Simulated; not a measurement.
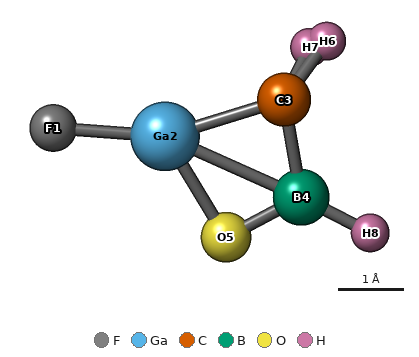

*The structure (ball-and-stick view, seen at a tilt; atoms are numbered from 1 in the order of the input). Sticks mark near contacts.*

**Single-point calculation, with input and output: CH$_{3}$BFGaO (charge +1)**

The run: single-point calculation of CH$_{3}$BFGaO, charge +1, multiplicity 2. Method and program: UKS PBEsol-d4/def2-TZVPD.

Some settings of this run were made unusual or wrong on purpose. The geometry comes from this level: PBE0-D4/def2-TZVP.

Input:
```yaml
crystal:
  periodic: [false, false, false]
  atoms:
    - {symbol: F, position_ang: [-2.676380, -0.133307, 1.498067]}
    - {symbol: Ga, position_ang: [-1.152511, -0.052455, 0.672328]}
    - {symbol: C, position_ang: [0.778347, 0.201139, 0.450658]}
    - {symbol: B, position_ang: [0.358260, -0.140193, -1.063362]}
    - {symbol: O, position_ang: [-0.973555, -0.361615, -1.163986]}
    - {symbol: H, position_ang: [1.455455, 1.205766, 0.650680]}
    - {symbol: H, position_ang: [1.155455, 1.205766, 0.650680]}
    - {symbol: H, position_ang: [1.092404, -0.201801, -2.010663]}
basis:
  gaussian: {orbitals: def2-TZVPD}
total_charge: 1
magnetization: {spin_polarized: true, initial_magnetization: 1}
hamiltonian: {xc: {name: PBEsol}, dispersion: d4}
```

Run on 4 threads of Arm Neoverse V2, 23 GiB of memory available, shared host.

Run as:
```bash
dft run in.yaml --threads 4 --pin off --events-out ev --progress --plain --max-ram 10444MiB
```

Output:
```
Functional definition: PBEsol
  name "PBEsol"
  cite "Perdew et al., Phys. Rev. Lett. 100, 136406 (2008) doi:10.1103/PhysRevLett.100.136406"
  cite "Perdew, Burke & Ernzerhof, Phys. Rev. Lett. 77, 3865 (1996) doi:10.1103/PhysRevLett.77.3865"
  parent pbesol
  exchange = pbesol_x
  correlation = pbesol_c
1249 factors; their error is unknown
mean field evaluation 1: about -58781.2255 eV, gradient 8.4e1 eV
mean field evaluation 2: about -58520.4027 eV, gradient 2.3e2 eV
mean field evaluation 4: about -58781.5492 eV, gradient 6.6e1 eV
mean field evaluation 8: about -58803.9752 eV, gradient 1.1e0 eV
mean field evaluation 16: about -58803.9471 eV, gradient 4.6e-3 eV
mean field -58803.94705378 eV, -2161.0051954794 hartree, gradient 5.1e-5 eV, S^2 0.756988; 1 other end points of the search recorded, 0 dependent functions left out
reference -58803.94710850 eV, -2161.0051974903 hartree; 31, 30 occupied and 204, 205 virtual orbitals, 1249 factors
Total energy: -58803.99341859 eV, -2161.0068993548 hartree
```

Outcome:

- outcome: converged
- total energy: −58803.9934 eV
- mean-field energy: −58803.9471 eV
- dispersion energy: −0.0463 eV
- ⟨S²⟩: 0.757
- SCF solution under orbital rotations: stable
- wall time: 6.5 s (CPU time 24 s)
- peak memory: 0.4 GiB

A setting was made wrong on purpose: two atoms are placed far too close. The program still converged, but the numbers can't be taken as results for the intended system.
